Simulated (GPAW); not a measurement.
# AgBr (Fm-3m): the Br K absorption edge, part 2 of 3

What does one-electron theory with a core hole give for the Br K edge of AgBr (Fm-3m)?

GPAW 26.7.0; X-ray absorption from dipole matrix elements to empty bands, plane-wave PAW PBE.

So far. Step 2 (The field without a hole): The mesh shows a gap of 0.65 eV, so the hole is first treated in a charged cell, without the excited electron. Step 3 (Spectrum without a core hole, Br atom 2): Main maxima below 30 eV (height): 7.2 eV (2.16), 17.6 eV (1.22), 22.4 eV (1.10) and 27.2 eV (1.50). A K edge sees empty p states on the absorber.

The database entry behind the starting cell differs from later determinations by our own check (about 0.6 % short of the room-temperature cell), so it need not match the best structure at ambient conditions.

### 5. Spectrum with FCH, Br atom 2

The holes are 7.0 Å apart. In GPAW the data set carries the hole's charge, so charge=0 means a charged cell and charge=-1 a neutral one. The excited electron is left out and a uniform background balances the charge. After the field has converged, empty bands are computed with the density fixed and the dipole matrix elements are summed.

File xas.py:

```python
import numpy as np
from ase import Atoms
from ase.parallel import parprint, paropen
from gpaw import GPAW, PW, FermiDirac, Mixer, MixerDif, setup_paths
from gpaw.test import gen
setup_paths.insert(0, '.')
gen('Br', name='fch1s', xcname='PBE', corehole=(1, 0, 1), write_xml=True)
from gpaw.mpi import world
world.barrier()

atoms = Atoms('Ag6Br6',
    cell=[[2.87015, 5.7403, 2.87015],
     [5.7403, -2.87015, -2.87015],
     [-2.87015, 5.7403, -2.87015]],
    scaled_positions=[[0, 0, 0],
     [0.5, 0.33333333, 0.16666667],
     [0, 0.66666667, 0.33333333],
     [0, 0.33333333, 0.66666667],
     [0.5, 0.66666667, 0.83333333],
     [0.5, 0, 0.5],
     [0.75, 0, 0.75],
     [0.25, 0.33333333, 0.91666667],
     [0.75, 0.66666667, 0.08333333],
     [0.75, 0.33333333, 0.41666667],
     [0.25, 0.66666667, 0.58333333],
     [0.25, 0, 0.25]],
    pbc=True)
atoms.calc = calc = GPAW(legacy_gpaw=True, mode=PW(430), xc='PBE', setups={6: 'fch1s'},
    kpts={'size': (3, 3, 3), 'gamma': True}, occupations=FermiDirac(0.02),
    charge=0, mixer=Mixer(0.1, 5, 50), maxiter=150,
    convergence={'density': 0.0001}, txt='scf.txt')
energy = atoms.get_potential_energy() + calc.get_reference_energy()
ef = calc.get_fermi_level()
out = dict(energy=energy, fermi=ef, forces=atoms.get_forces().tolist())
parprint(f'all-electron energy {energy:.4f} eV, Fermi level {ef:.4f} eV')
ev = np.array([[calc.get_eigenvalues(k, s) for k in range(len(calc.get_ibz_k_points()))] for s in range(calc.get_number_of_spins())])
out['homo'], out['lumo'], out['counts'] = ev[ev < ef].max(), ev[ev > ef].min(), sorted(set((ev < ef).sum((0, 2)).tolist()))
out['filled'] = (ev[:, 0] < ef).sum(1).tolist()

from ase.units import Ha
from gpaw.xas import dipole_matrix_elements
nb = int(calc.get_number_of_electrons() / 2) + 171
top, nb = nb, nb + 8 + nb // 12
nscf = calc.fixed_density(kpts={'size': (3, 3, 3), 'gamma': True}, nbands=nb,
    convergence={'bands': top, 'eigenstates': 1e-5}, maxiter=60, txt='nscf.txt')
cell = atoms.cell.array
ops = [cell.T @ U.T @ np.linalg.inv(cell.T) for U in nscf.wfs.kd.symmetry.op_scc]
filled = [72]  # bands filled in the ground state, by spin
E = np.arange(-6, 34, 0.1)
fwhm = np.interp(E, [4, 25], [2.52, 3.5])
Y, X, zero, highest = 0, 0, 1e9, 1e9
for spin in range(nscf.get_number_of_spins()):
    wfs = nscf.wfs
    A = dipole_matrix_elements(wfs.setups[6])
    eps = np.zeros((wfs.kd.nibzkpts, nb))
    d = np.zeros((3, A.shape[1], wfs.kd.nibzkpts, nb), complex)
    for kpt in wfs.kpt_u:
        if kpt.s == spin and 6 in kpt.P_ani:
            eps[kpt.k] = kpt.eps_n * Ha
            d[:, :, kpt.k] = (kpt.weight * wfs.nspins / 2) ** 0.5 * np.inner(A, kpt.P_ani[6])
    world.sum(eps)
    world.sum(d)
    T = np.einsum('amkn,bmkn->abkn', d, d.conj()).real
    T = sum(np.einsum('ai,ijkn,bj->abkn', R, T, R) for R in ops) / len(ops)
    empty = np.ones_like(eps, bool) & (np.arange(nb) >= filled[spin])
    zero, highest = min(zero, eps[empty].min()), min(highest, eps[:, top - 1].min())
    lines = [(eps, T, empty)] if spin == 0 else lines + [(eps, T, empty)]
for eps, T, empty in lines:
    f = np.einsum('aakn->akn', T).reshape(3, -1)
    x = eps.ravel() - zero
    w = np.interp(x, E, fwhm) / 2.35482
    g = np.exp(-0.5 * ((E[:, None] - x) / w) ** 2) / (w * (2 * np.pi) ** 0.5)
    Y = Y + (f * empty.ravel()) @ g.T
    X = X + (f * ~empty.ravel()) @ g.T
out.update(E=E.round(2).tolist(), xas=Y.tolist(), xes=X.tolist(), zero=zero, valid=highest - zero, nk=len(eps), nb=nb)
for i in range(0, len(E), 10):
    parprint(f'{E[i]:7.2f}', *(f'{v:10.3e}' for v in Y[:, i]))
import json
with paropen('out.json', 'w') as f:
    json.dump(out, f)
```

Run with:

```console
$ OMP_NUM_THREADS=1 mpirun -n 4 gpaw python xas.py
```

Numbers of over 12 decimals in the logs are rounded to 6 here.

Log:

```text
Input parameters:
  convergence: {density: 0.0001}
  kpts: {gamma: True,
         size: (3, 3, 3)}
  maxiter: 150
  mixer: {backend: pulay,
          beta: 0.1,
          method: separate,
          nmaxold: 5,
          weight: 50}
  mode: {ecut: 430.0,
         name: pw}
  occupations: {fixmagmom: False,
                name: fermi-dirac,
                width: 0.02}
  setups: {6: fch1s}
  xc: PBE

Initialize ...

[... PAW data sets ...]

Reference energy: -1279478.202557  # eV

Spin-paired calculation

[... convergence settings ...]
Symmetries present (total): 2
  [... symmetry matrices ...]

27 k-points: 3 x 3 x 3 Monkhorst-Pack grid
10 k-points in the irreducible part of the Brillouin zone
       k-points in crystal coordinates                weights
   0:     0.00000000    0.00000000    0.00000000          1/27
   1:     0.00000000    0.33333333   -0.33333333          4/27
   2:     0.00000000    0.33333333    0.00000000          2/27
   3:     0.00000000    0.33333333    0.33333333          2/27
   4:     0.33333333   -0.33333333   -0.33333333          2/27
   5:     0.33333333    0.00000000    0.00000000          2/27
   6:     0.33333333    0.00000000    0.33333333          4/27
   7:     0.33333333    0.33333333   -0.33333333          4/27
   8:     0.33333333    0.33333333    0.00000000          4/27
   9:     0.33333333    0.33333333    0.33333333          2/27

Wave functions: Plane wave expansion
  Cutoff energy: 430.000 eV
  Number of coefficients (min, max): 5715, 5767
  Pulay-stress correction: 0.000000 eV/Ang^3 (de/decut=0.000000)
  Using FFTW library
  Wavefunction extrapolation:
    Improved wavefunction reuse through dual PAW basis

Occupation numbers: Fermi-Dirac:
  width: 0.0200  # eV

Eigensolver
   Davidson(niter=2)

Densities:
  Coarse grid: 35*35*35 grid
  Fine grid: 70*70*70 grid
  Total Charge: 1.000000

Density mixing:
  Method: separate
  Backend: pulay
  Linear mixing parameter: 0.1
  old densities: 5
  Width of damping distribution: 1.1
  Damping of long wavelength oscillations: 50

[... Hamiltonian set-up ...]
Number of atoms: 12
Number of atomic orbitals: 96
Number of bands in calculation: 91
Number of valence electrons: 144
Bands to converge: occupied

... initialized

Initializing position-dependent things.

Density initialized from atomic densities
Creating initial wave functions:
  91 bands from LCAO basis set

             Br
           Ag     Br

         Br     Ag     Br

       Ag  Br     Ag

         Ag     Br
              Ag

Atomic positions and initial magnetic moments

Positions:
   0 Ag     0.000000    0.000000    0.000000    ( 0.0000,  0.0000,  0.0000)
   1 Ag     2.870150    2.870150    0.000000    ( 0.0000,  0.0000,  0.0000)
   2 Ag     2.870150   -0.000000   -2.870150    ( 0.0000,  0.0000,  0.0000)
   3 Ag    -0.000000    2.870150   -2.870150    ( 0.0000,  0.0000,  0.0000)
   4 Ag     2.870150    5.740300   -2.870150    ( 0.0000,  0.0000,  0.0000)
   5 Ag     0.000000    5.740300    0.000000    ( 0.0000,  0.0000,  0.0000)
   6 Br    -0.000000    8.610450   -0.000000    ( 0.0000,  0.0000,  0.0000)
   7 Br    -0.000000    5.740300   -2.870150    ( 0.0000,  0.0000,  0.0000)
   8 Br     5.740300    2.870150   -0.000000    ( 0.0000,  0.0000,  0.0000)
   9 Br     2.870150    5.740300   -0.000000    ( 0.0000,  0.0000,  0.0000)
  10 Br     2.870150    2.870150   -2.870150    ( 0.0000,  0.0000,  0.0000)
  11 Br     0.000000    2.870150    0.000000    ( 0.0000,  0.0000,  0.0000)

Unit cell:
           periodic     x           y           z      points  spacing
  1. axis:    yes    2.870150    5.740300    2.870150    35     0.1894
  2. axis:    yes    5.740300   -2.870150   -2.870150    35     0.1740
  3. axis:    yes   -2.870150    5.740300   -2.870150    35     0.1663

  Lengths:   7.030403   7.030403   7.030403
  Angles:  120.000000  70.528779  99.594068

Effective grid spacing dv^(1/3) = 0.1877

iter:   1   -47.484407
iter:   2   -46.472338   -2.05  -1.53
iter:   3   -45.277235   -1.76  -1.62
iter:   4   -45.281076   -3.25  -1.84
iter:   5   -45.207959   -3.10  -2.01
iter:   6   -45.199572   -3.17  -2.53
iter:   7   -45.194529c  -4.17  -2.62
iter:   8   -45.194288c  -5.29  -3.24
iter:   9   -45.194007c  -4.94  -3.26
iter:  10   -45.194007c  -6.44  -3.68
iter:  11   -45.194015c  -6.58  -3.75
iter:  12   -45.194032c  -7.09  -3.91
iter:  13   -45.194031c  -6.85  -4.09c
iter:  14   -45.194032c  -7.75c -4.25c

Converged after 14 iterations.

Dipole moment: (0.007372, 0.824123, 0.007372) |e|*Ang

Energy contributions relative to reference atoms: (reference = -1279478.202557)

Kinetic:        +45.223668
Potential:      -59.496162
External:        +0.000000
XC:             -31.023151
Entropy (-ST):   -0.000000
Local:           +0.101613
SIC:             +0.000000
--------------------------
Free energy:    -45.194032
Extrapolated:   -45.194032

Showing only first 2 kpts
 Kpt  Band  Eigenvalues  Occupancy
  0    70      4.11104    2.00000
  0    71      4.13165    2.00000
  0    72      4.74946    0.00000
  0    73      7.77641    0.00000

  1    70      3.67616    2.00000
  1    71      3.83880    2.00000
  1    72      6.34750    0.00000
[...]
Fermi level: 4.47311

Gap: 0.581 eV
Transition (v -> c):
  (s=0, k=4, n=71, [0.33, -0.33, -0.33]) -> (s=0, k=0, n=72, [0.00, 0.00, 0.00])
Direct/indirect transitions are different
Direct gap: 0.618 eV
Transition at: (s=0, k=0, n=71, [0.00, 0.00, 0.00])

Forces in eV/Ang:
  0 Ag    0.03960    0.59793    0.03960
  1 Ag   -0.03312   -0.03346   -0.59599
  2 Ag    0.03309    0.03346    0.59603
  3 Ag    0.59603    0.03346    0.03309
  4 Ag   -0.59599   -0.03346   -0.03312
  5 Ag   -0.03960   -0.59793   -0.03960
  6 Br   -0.00000   -0.00000   -0.00000
  7 Br   -0.15645    0.00000    0.15645
  8 Br   -0.01183   -0.00000    0.01183
  9 Br    0.01183   -0.00000   -0.01183
 10 Br    0.15645    0.00000   -0.15645
 11 Br    0.00000    0.00000    0.00000
Scalar-relativistic atomic PBE calculation for Br (Bromine, Z=35)
Core hole in 1s state (1s occupation: 1.0)
600 radial gridpoints.
|------------------------------------------------|
|------------------------------------------------|
[... the atom generator's iteration count ...]

Energy contributions:
-------------------------
Kinetic:    +2146.133069
XC:           -81.240273
Potential:  -4173.569132
-------------------------
Total:      -2108.676336

state      eigenvalue         ekin         rmax
-----------------------------------------------
1s^1.0 :  -505.030506   633.827042        0.028
2s^2.0 :   -67.688277   127.898969        0.156
2p^6.0 :   -60.887224   125.678117        0.124
3s^2.0 :    -9.946499    31.095778        0.472
3p^6.0 :    -7.598911    28.722583        0.464
3d^10.0:    -3.456747    23.929119        0.411
4s^2.0 :    -1.228666     5.087703        1.343
4p^5.0 :    -0.719928     3.689148        1.520
-----------------------------------------------
(units: Bohr and Hartree)

Generating PAW setup
Kinetic energy of the core from tauc = 2143.050919599077
Cutoffs:
rc(s)=2.100
rc(p)=2.100
rc(d)=2.100
rc(vbar)=1.890
rc(comp)=2.100
rc(nct)=2.100

Kinetic energy of the core states: 2117.511921
Charge: 1.0
Core electrons: 27.0
Valence electrons: 7.0
Pseudo-core charge: 0.189165
Shape function alpha=2.268
Pseudo-electron charge 7.724433
state    eigenvalue         norm
--------------------------------
4s(2) :    -1.228666     1.298287
*s    :    -0.228666
4p(5) :    -0.719928     0.987739
*p    :     0.280072
*d    :     0.000000
--------------------------------

Diagonalizing with gridspacing h=0.050

state   all-electron     PAW
-------------------------------
4s:      -1.228666    -1.229545
4p:      -0.719928    -0.720459
*d:                   -0.136711
*f:                   -0.017087
-------------------------------
all-electron energy -1279523.3966 eV, Fermi level 4.4731 eV
[...]
31.00  6.282e-08  6.373e-08  6.282e-08
  32.00  6.294e-08  6.184e-08  6.294e-08
  33.00  6.679e-08  6.411e-08  6.679e-08
```

Wall time 2.6 min (4 MPI ranks of Arm Neoverse V2, shared host); peak memory 0.39 GiB; 10 min of CPU time.

The Br K spectrum, Br atom 2, full core hole (charged cell) (energy from the lowest empty level; intensity scaled to a mean of 1 over the first 20 eV):

| E (eV) | intensity |
| --- | --- |
| -2.0 | 0.00 |
| -0.5 | 0.02 |
| 1.0 | 0.28 |
| 2.5 | 0.98 |
| 4.0 | 1.24 |
| 5.5 | 1.55 |
| 7.0 | 1.88 |
| 8.5 | 1.05 |
| 10.0 | 0.59 |
| 11.5 | 0.45 |
| 13.0 | 0.48 |
| 14.5 | 0.84 |
| 16.0 | 1.23 |
| 17.5 | 1.32 |
| 19.0 | 1.21 |
| 20.5 | 1.14 |
| 22.0 | 1.15 |
| 23.5 | 1.26 |
| 25.0 | 1.48 |
| 26.5 | 1.56 |
| 28.0 | 1.32 |
| 29.5 | 1.13 |
| 31.0 | 1.02 |

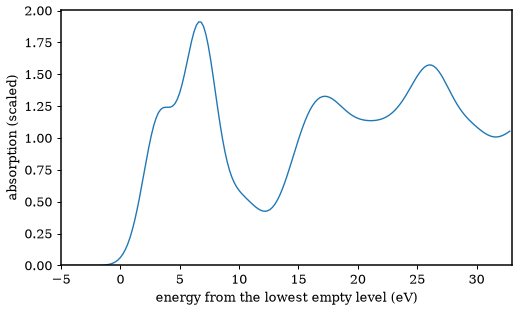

The Br K edge, Br atom 2, full core hole (charged cell): main maxima at 6.6, 17.2 and 26.0 eV.

Main maxima below 30 eV (height): 6.6 eV (1.91), 17.2 eV (1.33) and 26.0 eV (1.57). 

### 6. Excitation energy, Br atom 2

With the excited electron kept in the cell the system stays neutral, and the energy difference is an excitation energy by itself. In a small cell that electron takes up a good share of the lowest empty band, or all of one, which shifts the value from the true onset.

Changed against the first core-hole run: core hole to XCH, with the smearing that suits a partly filled band.

File scf.py:

```python
import numpy as np
from ase import Atoms
from ase.parallel import parprint, paropen
from gpaw import GPAW, PW, FermiDirac, Mixer, MixerDif, setup_paths
from gpaw.test import gen
setup_paths.insert(0, '.')
gen('Br', name='fch1s', xcname='PBE', corehole=(1, 0, 1), write_xml=True)
from gpaw.mpi import world
world.barrier()

atoms = Atoms('Ag6Br6',
    cell=[[2.87015, 5.7403, 2.87015],
     [5.7403, -2.87015, -2.87015],
     [-2.87015, 5.7403, -2.87015]],
    scaled_positions=[[0, 0, 0],
     [0.5, 0.33333333, 0.16666667],
     [0, 0.66666667, 0.33333333],
     [0, 0.33333333, 0.66666667],
     [0.5, 0.66666667, 0.83333333],
     [0.5, 0, 0.5],
     [0.75, 0, 0.75],
     [0.25, 0.33333333, 0.91666667],
     [0.75, 0.66666667, 0.08333333],
     [0.75, 0.33333333, 0.41666667],
     [0.25, 0.66666667, 0.58333333],
     [0.25, 0, 0.25]],
    pbc=True)
atoms.calc = calc = GPAW(legacy_gpaw=True, mode=PW(430), xc='PBE', setups={6: 'fch1s'},
    kpts={'size': (3, 3, 3), 'gamma': True}, occupations=FermiDirac(0.04),
    charge=-1, mixer=Mixer(0.1, 5, 50), maxiter=150,
    convergence={'density': 0.0001}, txt='scf.txt')
energy = atoms.get_potential_energy() + calc.get_reference_energy()
ef = calc.get_fermi_level()
out = dict(energy=energy, fermi=ef, forces=atoms.get_forces().tolist())
parprint(f'all-electron energy {energy:.4f} eV, Fermi level {ef:.4f} eV')
ev = np.array([[calc.get_eigenvalues(k, s) for k in range(len(calc.get_ibz_k_points()))] for s in range(calc.get_number_of_spins())])
out['homo'], out['lumo'], out['counts'] = ev[ev < ef].max(), ev[ev > ef].min(), sorted(set((ev < ef).sum((0, 2)).tolist()))
out['filled'] = (ev[:, 0] < ef).sum(1).tolist()
import json
with paropen('out.json', 'w') as f:
    json.dump(out, f)
```

Run with:

```console
$ OMP_NUM_THREADS=1 mpirun -n 4 gpaw python scf.py
```

Log:

```text
Input parameters:
  charge: -1
  convergence: {density: 0.0001}
  kpts: {gamma: True,
         size: (3, 3, 3)}
  maxiter: 150
  mixer: {backend: pulay,
          beta: 0.1,
          method: separate,
          nmaxold: 5,
          weight: 50}
  mode: {ecut: 430.0,
         name: pw}
  occupations: {fixmagmom: False,
                name: fermi-dirac,
                width: 0.04}
  setups: {6: fch1s}
  xc: PBE

[...]
4s(2) :    -1.228666     1.298287
*s    :    -0.228666
4p(5) :    -0.719928     0.987739
*p    :     0.280072
*d    :     0.000000
--------------------------------

Diagonalizing with gridspacing h=0.050

state   all-electron     PAW
-------------------------------
4s:      -1.228666    -1.229545
4p:      -0.719928    -0.720459
*d:                   -0.136711
*f:                   -0.017087
-------------------------------
all-electron energy -1279517.3399 eV, Fermi level 6.3126 eV
[key lines of the parts left out:]
Converged after 14 iterations.
Dipole moment: (-0.017027, 0.749306, -0.017027) |e|*Ang
Free energy:    -39.142948
Fermi level: 6.31264
```

The job ended after 38 s (4 MPI ranks; peak memory 0.26 GiB).

### 7. Reference energy of the supercell

The mesh changes for the next run, so it gets a reference energy of its own.

Changes to scf.py since step 6:

```diff
@@ -6,3 +6,3 @@
 setup_paths.insert(0, '.')
-gen('Br', name='fch1s', xcname='PBE', corehole=(1, 0, 1), write_xml=True)
+gen('Br', name='nch1s', xcname='PBE', corehole=(1, 0, 0), write_xml=True)
 from gpaw.mpi import world
@@ -27,5 +27,5 @@
     pbc=True)
-atoms.calc = calc = GPAW(legacy_gpaw=True, mode=PW(430), xc='PBE', setups={6: 'fch1s'},
-    kpts={'size': (3, 3, 3), 'gamma': True}, occupations=FermiDirac(0.04),
-    charge=-1, mixer=Mixer(0.1, 5, 50), maxiter=150,
+atoms.calc = calc = GPAW(legacy_gpaw=True, mode=PW(430), xc='PBE', setups={6: 'nch1s'},
+    kpts={'size': (2, 2, 2), 'gamma': True}, occupations=FermiDirac(0.02),
+    charge=0, mixer=Mixer(0.1, 5, 50), maxiter=150,
     convergence={'density': 0.0001}, txt='scf.txt')
```

Log:

```text
Input parameters:
  convergence: {density: 0.0001}
  kpts: {gamma: True,
         size: (2, 2, 2)}
  maxiter: 150
  mixer: {backend: pulay,
          beta: 0.1,
          method: separate,
          nmaxold: 5,
          weight: 50}
  mode: {ecut: 430.0,
         name: pw}
  occupations: {fixmagmom: False,
                name: fermi-dirac,
                width: 0.02}
  setups: {6: nch1s}
  xc: PBE

Initialize ...

[...]
4s(2) :    -0.739423     1.281786
*s    :     0.260577
4p(5) :    -0.288869     1.012387
*p    :     0.711131
*d    :     0.000000
--------------------------------

Diagonalizing with gridspacing h=0.050

state   all-electron     PAW
-------------------------------
4s:      -0.739423    -0.739830
4p:      -0.288869    -0.289260
*d:                    0.042394
*f:                    0.074501
-------------------------------
all-electron energy -1293030.7328 eV, Fermi level 4.5255 eV
[key lines of the parts left out:]
Converged after 11 iterations.
Dipole moment: (0.000000, 0.000000, 0.000000) |e|*Ang
Free energy:    -30.287447
Fermi level: 4.52545
```

The job ended after 20 s (4 MPI ranks; peak memory 0.25 GiB; 80 s of CPU time).

Reference energy: -1293030.733 eV with the cores included.

(Continued in part 3 of 3.)

[Banner, clock and machine lines of the logs are left out without a mark of their own.]

[Logs are printed without paths, hosts, clocks, repeated set-up lines and the standing remarks that a program may print on its own settings, such as how far it seeks lower states.]

[Hosts, paths, dates, database ids (printed as entryN), source tags and the programs' standing remarks are cut or masked in the printed files.]

[Lists of maxima count a maximum above −3 eV only where it reaches 4 % of the highest in the window and stands out from its surroundings by 2 % of it (1.5 % where it reaches 55 %); shoulders and weaker maxima are passed over, and of the rest the first, up to two pre-edge ones and the few strongest are named.]
